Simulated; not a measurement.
# Cost against accuracy in the optics of Al2Se3 (model structure)

How far do the settings move the optical read-outs of Al2Se3 (model structure)? The structure is a model built here, which may or may not match a known phase.

Calculated with an electronic-structure code; DFT, PBE, plane-wave PAW, default files, scalar-relativistic, independent-particle optical response without local fields.

## 1. The starting structure

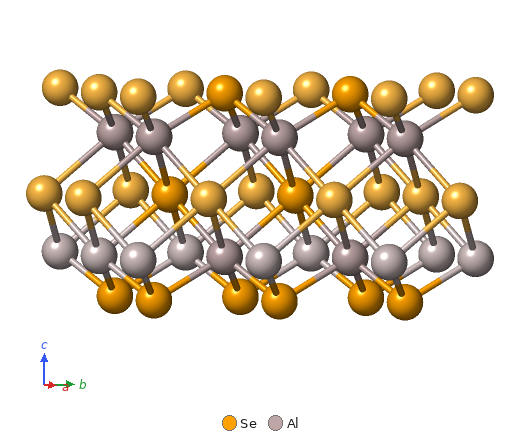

Start, viewed from the side, with the c axis up; selenium orange, aluminium light grey. 1×2×1 cells are drawn. Some periodic images of atoms are drawn too.

The cell holds 5 atoms: 3 Se and 2 Al. Its edges and angles: a = 3.742 Å, b = 3.742 Å, c = 35.821 Å, α = 90.0°, β = 90.0°, γ = 60.0°. All In replaced by Al in a single layer of In2Se3. Vacuum lies along c. The height across the vacuum is the one that the program set for its solve, not the one typed.

## 2. Relaxation

Spectra hang on bond lengths, so the cell is first brought to its minimum.

This step: DFT, PBE, plane-wave PAW, default files, scalar-relativistic, relaxation.

File input.yaml:

```yaml
crystal:
  lattice:
    - [3.74231399, 0.0, 0.0]
    - [1.86940126, 3.24166985, 0.0]
    - [0.0, 0.0, 22.38511104]
  atoms:
    - { symbol: Se, position: [0.6664557, 0.66659413, 0.63424845] }
    - { symbol: Se, position: [0.99876171, 0.99970016, 0.36575155] }
    - { symbol: Se, position: [0.33260871, 0.33314714, 0.5] }
    - { symbol: Al, position: [0.0, 0.0, 0.57865616] }
    - { symbol: Al, position: [0.66521741, 0.66629429, 0.42134384] }
  periodic: [true, true, false]
kpoints:
  mp_grid: { grid: [8, 8, 1] }
scf:
  occupations: { method: fermi_dirac, width: 0.05 }
hamiltonian:
  xc: pbe
  pseudopotentials: { kind: paw }
output:
  forces: true
  stress: true
relax:
  f_tol: 0.02
  max_steps: 50
  cell: {}
```

Command:

```bash
$ dft run input.yaml --threads 4 --pin off --max-ram 8192MiB --backend cpu --events-out ev --progress --plain --runs-dir out
```

Numbers of over 12 decimals in the logs are rounded to 6 here.

Output:

```text
[...]
cell:  # Å, volume = 423.5991 Å³
    - [3.695230, 0.00100028, 0]
    - [1.846748, 3.200721, 0]
    - [0, 0, 35.820666]
  atoms:
    - { symbol: Se, position: [0.666027, 0.666496, 0.396494] }
    - { symbol: Se, position: [0.999191, 0.999798, 0.228428] }
    - { symbol: Se, position: [0.332608706, 0.333147, 0.312461] }
    - { symbol: Al, position: [-0.000635817, -0.000161287, 0.362143] }
    - { symbol: Al, position: [0.665853, 0.666456, 0.262778] }
[key lines of the parts left out:]
SCF converged after 6 iterations
Free energy (F): -17486.163173 eV
Fermi energy:    -5.763624 eV
P = ½ c Tr σ = 0.0143 N/m
```

Wall time 18 s (4 threads of AMD EPYC 9R14 (Zen 4), shared host); peak memory 1 GiB.

With the open boundary the program solves in a cell lengthened to 35.8 Å along the normal; volumes below are of that cell.

Step by step:

```csv
step,energy less that of the first step (eV),largest force component (eV/Å),volume (Å³)
1,0.0000,0.3137,434.55
2,-0.0184,0.1524,423.24
3,-0.0269,0.0279,423.19
4,-0.0271,0.0017,423.60
5*,-0.0268,0.0018,423.60
```

Relaxation steps marked * repeat the geometry before them on a plane-wave basis chosen anew for their cell, so energy and pressure can jump there.

The run keeps the 2 symmetry operations that it works with, so distortions that break them were not tested.

```csv
cell as run,before,after,change
a (Å),3.742,3.695,-1.3 %
b (Å),3.742,3.695,-1.3 %
γ (°),60.03,60.00,-0.0 %
```

The atoms that moved most (Å, along periodic axes as changes of fractional coordinates times the final cell, across vacuum about the mean position):

```csv
atom,dx,dy,dz,length
Al4,-0.003,-0.001,0.019,0.019
Al5,0.003,0.001,-0.019,0.019
Se1,-0.002,0.000,0.005,0.005
Se2,0.002,0.000,-0.005,0.005
```

Final coordinates:

```xyz
5
Lattice="3.6952 0.0010 0.0000 1.8467 3.2007 0.0000 0.0000 0.0000 35.8207" Properties=species:S:1:pos:R:3
Se    3.6920    2.1339   14.2027
Se    5.5386    3.2011    8.1824
Se    1.8443    1.0666   11.1926
Al   -0.0026   -0.0005   12.9722
Al    3.6913    2.1338    9.4129
```

The relaxation ends with a largest force component of 0.0018 eV/Å.

## 3. Spectrum

With the density converged, the vertical transitions are summed over the zone.

This step: DFT, PBE, plane-wave PAW, default files, scalar-relativistic, independent-particle optical response without local fields.

File input.yaml:

```yaml
crystal:
  lattice:
    - [3.6952298254, 0.0010002795, 0.0]
    - [1.8467477304, 3.2007207278, 0.0]
    - [0.0, 0.0, 21.02]
  atoms:
    - { symbol: Se, position: [0.6660268727, 0.6664961339, 0.6432021758] }
    - { symbol: Se, position: [0.9991905393, 0.9997981541, 0.3567978242] }
    - { symbol: Se, position: [0.332608706, 0.333147144, 0.5] }
    - { symbol: Al, position: [-0.0006358168, -0.0001612873, 0.5846648718] }
    - { symbol: Al, position: [0.6658532288, 0.6664555753, 0.4153351282] }
kpoints:
  mp_grid: { grid: [8, 8, 1] }
scf:
  occupations: { method: fixed }
hamiltonian:
  xc: pbe
  pseudopotentials: { kind: paw }
output:
  optics:
    e_range: [0, 15]
    de: 0.05
    sigma: 0.05
    nscf_kmesh: { grid: [12, 12, 1] }
    bands: { spectra_wanted_up_to: 15 }
```

Output:

```text
[...]
Crystal: 5 atoms, lattice volume = 248.573 Å³
Basis set: ecut = 420 eV, 4895 PW (Γ)
Bands: 33, of which v1, the nominal top of the filled ones, is band 27 counted from 1 (26 counted from 0)
[...]
k-points: 34 of 64
[...]
SCF 1 converged in 10 iterations: F = -17486.163213 eV  dr2 = 1.88e-12
[...]
SCF converged after 10 iterations
Free energy (F): -17486.163213 eV
[...]
Fermi energy:    -0.435878 eV
[...]
(head of the table of spectra)
# eps_inf(xx yy zz) = 4.903956 4.903986 4.316452
# eps_inf_bands = all
# eps_inf_summed_bands(xx yy zz) = 4.888164 4.888194 4.300219
# eps_inf_completed(xx yy zz) = 4.903956 4.903986 4.316452
# k_sum = mesh_cells
# eps2_relative_error = 0.0009
# eps_inf_relative_error = 0.0037
# f_sum_n_eff(xx yy zz) = 23.545330 23.548283 23.448141 of n_electrons = 54.000000
# f_sum_n_eff_momentum_only(xx yy zz) = 23.792239 23.791601 23.696094
# n_bands = 81
# n_bands_set_by = photon_energy
# valid_up_to_ev = 20.992209
# evaluated_top_ev = 69.400000
# all_electron_strengths = true
# band_completion = completed
# lanczos_steps = 8
# wanted_up_to_ev = 15.000000
# change_inside_cells = 0.0004 (estimated)
```

Run time: 62 s. Hardware: 4 threads; peak memory 2.1 GiB.

Read-outs, printed or worked out from the files:

| Item | Value |
| --- | --- |
| static polarisability along x | 6.530 Å |
| onset (0.5 % absorbance, or the direct gap if higher) | 1.299 eV |
| strongest absorbance peak | 5.799 eV |
| peak absorbance | 30.63 % |
| least direct gap on the mesh | 1.299 eV |
| bands summed | 81 |
| spectra valid up to | 20.99 eV |
| program's estimate of the k-sum error in Im epsilon | 0.09 % |
| electrons in the f-sum | 23.55 |

The absorbance of the free sheet, E ∥ x or y has structure finer than the step of the table below, so its rows give means over 1 eV, whole bins alone (the curve runs from 0 to 15 eV). Peaks (eV: height): 5.0: 27.7, 5.8: 30.6, 7.0: 26.5.

Table of absorbance of the free sheet, E ∥ x or y by photon energy; means over each step:

```csv
photon energy (eV),"absorbance of the free sheet, E ∥ x or y (%)"
1,0.391
2,1.17
3,9.57
4,16.5
5,23.6
6,23.5
7,22.7
8,16.2
9,11.0
10,8.90
11,6.40
12,4.70
13,4.50
14,3.87
```

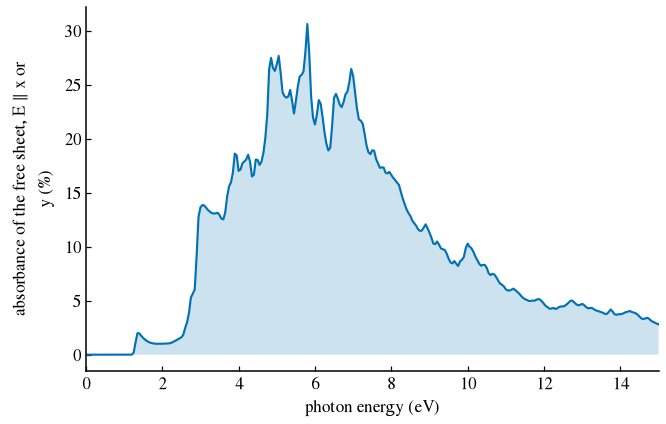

Absorbance of the free sheet, E ∥ x or y against photon energy.

## 4. Settings drawn wide

The geometry of step 3 again, with the solver changed.

A run with unusual but legal settings.

Edit input.yaml of step 3 so:

```diff
@@ -15,2 +15,3 @@
   occupations: { method: fixed }
+  eigensolver: { kind: davidson }
 hamiltonian:
```

Output:

```text
[...]
Crystal: 5 atoms, lattice volume = 248.573 Å³
Basis set: ecut = 420 eV, 4895 PW (Γ)
Bands: 33, of which v1, the nominal top of the filled ones, is band 27 counted from 1 (26 counted from 0)
[...]
k-points: 34 of 64
[...]
SCF 1 converged in 10 iterations: F = -17486.163213 eV  dr2 = 6.73e-13
[...]
SCF converged after 10 iterations
Free energy (F): -17486.163213 eV
[...]
Fermi energy:    -0.435877 eV
[...]
(head of the table of spectra)
# eps_inf(xx yy zz) = 4.903955 4.903986 4.316452
# eps_inf_bands = all
# eps_inf_summed_bands(xx yy zz) = 4.888163 4.888194 4.300219
# eps_inf_completed(xx yy zz) = 4.903955 4.903986 4.316452
# k_sum = mesh_cells
# eps2_relative_error = 0.0009
# eps_inf_relative_error = 0.0037
# f_sum_n_eff(xx yy zz) = 23.545330 23.548283 23.448141 of n_electrons = 54.000000
# f_sum_n_eff_momentum_only(xx yy zz) = 23.792239 23.791601 23.696094
# n_bands = 81
# n_bands_set_by = photon_energy
# valid_up_to_ev = 20.992209
# evaluated_top_ev = 69.400000
# all_electron_strengths = true
# band_completion = completed
# lanczos_steps = 8
# wanted_up_to_ev = 15.000000
# change_inside_cells = 0.0004 (estimated)
```

Run time: 57 s. Hardware: 4 threads; peak memory 2.1 GiB; 3.7 min of CPU time.

The absorbance of the free sheet has structure finer than the step of the table below, so its rows give means over 1 eV, whole bins alone (the curve runs from 0 to 15 eV). Peaks (eV: height): base run 5.0: 27.7, 5.8: 30.6, 7.0: 26.5; settings drawn wide 5.0: 27.7, 5.8: 30.6, 7.0: 26.5.

The runs together. Table of absorbance of the free sheet by photon energy; means over each step:

```csv
photon energy (eV),base run (%),settings drawn wide (%)
1,0.391,0.391
2,1.17,1.17
3,9.57,9.57
4,16.5,16.5
5,23.6,23.6
6,23.5,23.5
7,22.7,22.7
8,16.2,16.2
9,11.0,11.0
10,8.90,8.90
11,6.40,6.40
12,4.70,4.70
13,4.50,4.50
14,3.87,3.87
```

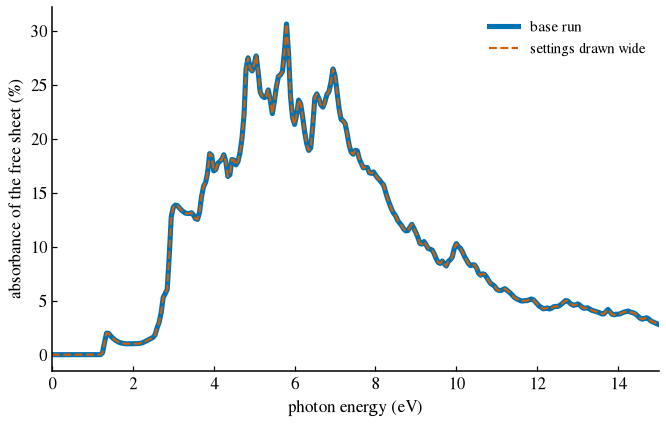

Absorbance of the free sheet against photon energy.

The static polarisability stays at 6.53 Å, the least direct gap stays at 1.30 eV, the onset stays at 1.30 eV and the strongest peak stays at 5.80 eV, at about the same cost.

## 5. Coarser mesh, 8×8×1

A change of the response mesh tests the sum over the zone.

Edit input.yaml of step 4 so:

```diff
@@ -15,3 +15,2 @@
   occupations: { method: fixed }
-  eigensolver: { kind: davidson }
 hamiltonian:
@@ -24,3 +23,3 @@
     sigma: 0.05
-    nscf_kmesh: { grid: [12, 12, 1] }
+    nscf_kmesh: { grid: [8, 8, 1] }
     bands: { spectra_wanted_up_to: 15 }
```

Output:

```text
[...]
Crystal: 5 atoms, lattice volume = 248.573 Å³
Basis set: ecut = 420 eV, 4895 PW (Γ)
Bands: 33, of which v1, the nominal top of the filled ones, is band 27 counted from 1 (26 counted from 0)
[...]
k-points: 34 of 64
[...]
SCF 1 converged in 10 iterations: F = -17486.163213 eV  dr2 = 1.88e-12
[...]
SCF converged after 10 iterations
Free energy (F): -17486.163213 eV
[...]
Fermi energy:    -0.435878 eV
[...]
(head of the table of spectra)
# eps_inf(xx yy zz) = 4.903568 4.903561 4.316083
# eps_inf_bands = all
# eps_inf_summed_bands(xx yy zz) = 4.887685 4.887678 4.299837
# eps_inf_completed(xx yy zz) = 4.903568 4.903561 4.316083
# k_sum = mesh_cells
# eps2_relative_error = 0.0018
# eps_inf_relative_error = 0.0038
# f_sum_n_eff(xx yy zz) = 23.534863 23.536361 23.441426 of n_electrons = 54.000000
# f_sum_n_eff_momentum_only(xx yy zz) = 23.790880 23.789542 23.698407
# n_bands = 81
# n_bands_set_by = photon_energy
# valid_up_to_ev = 20.989480
# evaluated_top_ev = 69.450000
# all_electron_strengths = true
# band_completion = completed
# lanczos_steps = 8
# wanted_up_to_ev = 15.000000
# change_inside_cells = 0.0006 (estimated)
```

Elapsed: 42 s, on 4 threads; peak memory 1.5 GiB; 2.7 min of CPU time.

Read-outs, printed or worked out from the files:

- strongest absorbance peak: 5.800 eV
- peak absorbance: 30.60 %
- program's estimate of the k-sum error in Im epsilon: 0.18 %
- electrons in the f-sum: 23.53

The absorbance of the free sheet has structure finer than the step of the table below, so its rows give means over 1 eV, whole bins alone (the curve runs from 0 to 15 eV). Peaks (eV: height): base run 5.0: 27.7, 5.8: 30.6, 7.0: 26.5; coarser mesh, 8×8×1 5.0: 27.7, 5.8: 30.6, 7.0: 26.4.

The runs together. Table of absorbance of the free sheet by photon energy; means over each step:

```csv
photon energy (eV),base run (%),"coarser mesh, 8×8×1 (%)"
1,0.391,0.390
2,1.17,1.17
3,9.57,9.56
4,16.5,16.5
5,23.6,23.6
6,23.5,23.5
7,22.7,22.7
8,16.2,16.2
9,11.0,11.0
10,8.90,8.90
11,6.40,6.41
12,4.70,4.70
13,4.50,4.50
14,3.87,3.86
```

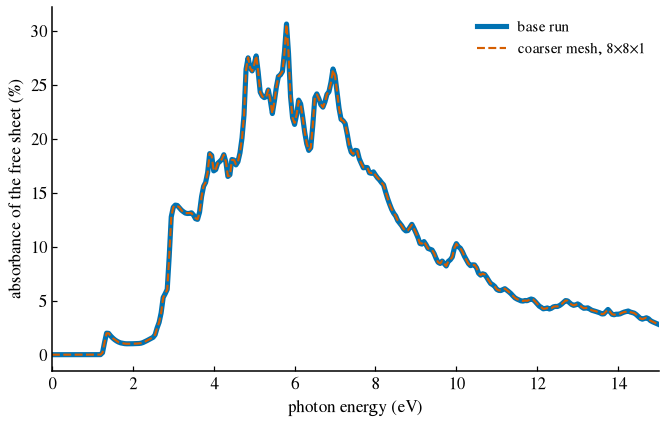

Absorbance of the free sheet against photon energy.

The static polarisability stays at 6.53 Å, the least direct gap stays at 1.30 eV, the onset stays at 1.30 eV and the strongest peak stays at 5.80 eV, in 68 % of the base run's time.

## 6. One more variant

In this try the input is made faulty on purpose, to show what that does.

Edit input.yaml of step 5 so:

```diff
@@ -15,2 +15,3 @@
   occupations: { method: fixed }
+  max_iter: 60
 hamiltonian:
@@ -23,3 +24,4 @@
     sigma: 0.05
-    nscf_kmesh: { grid: [8, 8, 1] }
+    nscf_kmesh: { grid: [12, 12, 1] }
     bands: { spectra_wanted_up_to: 15 }
+    scheme: cold
```

Output:

```text
Error: YAML parse error: error: line 27 column 13: output.optics.scheme: cold is refused: its kernel is skewed, so a line and its antiresonant partner do not cancel as a pair of levels closes, which can overweight such pairs tenfold and more. Type one of fermi_dirac, gaussian, methfessel_paxton (the default is gaussian). cold is still served as scf.occupations.method
  --> <input>:27:13
   |
25 |     nscf_kmesh: { grid: [12, 12, 1] }
26 |     bands: { spectra_wanted_up_to: 15 }
27 |     scheme: cold
```

Elapsed: 0.03 s, on 4 threads; peak memory 0.03 GiB.

The run ended with an error.

The fault put into the input: cold smearing asked as the line shape (output.optics.scheme = "cold").

The base run's input doesn't have this fault.

## 7. Scissors of 0.5 eV

The gap is opened by hand; the transitions move up and the static response falls.

Edit input.yaml of step 6 so:

```diff
@@ -15,3 +15,2 @@
   occupations: { method: fixed }
-  max_iter: 60
 hamiltonian:
@@ -24,4 +23,4 @@
     sigma: 0.05
+    scissors: 0.5
     nscf_kmesh: { grid: [12, 12, 1] }
     bands: { spectra_wanted_up_to: 15 }
-    scheme: cold
```

Output:

```text
[...]
Crystal: 5 atoms, lattice volume = 248.573 Å³
Basis set: ecut = 420 eV, 4895 PW (Γ)
Bands: 33, of which v1, the nominal top of the filled ones, is band 27 counted from 1 (26 counted from 0)
[...]
k-points: 34 of 64
[...]
SCF 1 converged in 10 iterations: F = -17486.163213 eV  dr2 = 1.88e-12
[...]
SCF converged after 10 iterations
Free energy (F): -17486.163213 eV
[...]
Fermi energy:    -0.435878 eV
[...]
(head of the table of spectra)
# eps_inf(xx yy zz) = 4.491658 4.491679 4.000756
# eps_inf_bands = all
# eps_inf_summed_bands(xx yy zz) = 4.475357 4.475377 3.984081
# eps_inf_completed(xx yy zz) = 4.491658 4.491679 4.000756
# k_sum = mesh_cells
# eps2_relative_error = 0.0009
# eps_inf_relative_error = 0.0038
# f_sum_n_eff(xx yy zz) = 23.459237 23.462232 23.363272 of n_electrons = 54.000000
# f_sum_n_eff_momentum_only(xx yy zz) = 23.735150 23.733826 23.638959
# n_bands = 79
# n_bands_set_by = photon_energy
# valid_up_to_ev = 21.008289
# evaluated_top_ev = 69.500000
# all_electron_strengths = true
# band_completion = completed
# lanczos_steps = 8
# wanted_up_to_ev = 15.000000
# change_inside_cells = 0.0005 (estimated)
```

Wall time 59 s (4 threads); peak memory 2.1 GiB.

Read-outs, printed or worked out from the files:

* static polarisability along x: 5.841 Å
* onset (0.5 % absorbance, or the direct gap if higher): 1.799 eV
* strongest absorbance peak: 6.299 eV
* peak absorbance: 32.21 %
* least direct gap on the mesh: 1.799 eV
* bands summed: 79
* spectra valid up to: 21.01 eV
* program's estimate of the k-sum error in Im epsilon: 0.09 %
* electrons in the f-sum: 23.46

(Part 1 of 2 ends here.)

[Logs are printed without paths, hosts, clocks, repeated set-up lines and the standing remarks that a program may print on its own settings, such as how far it seeks lower states.]

[Hosts, paths, dates, database ids (printed as entryN), source tags and the programs' standing remarks are cut or masked in the printed files.]
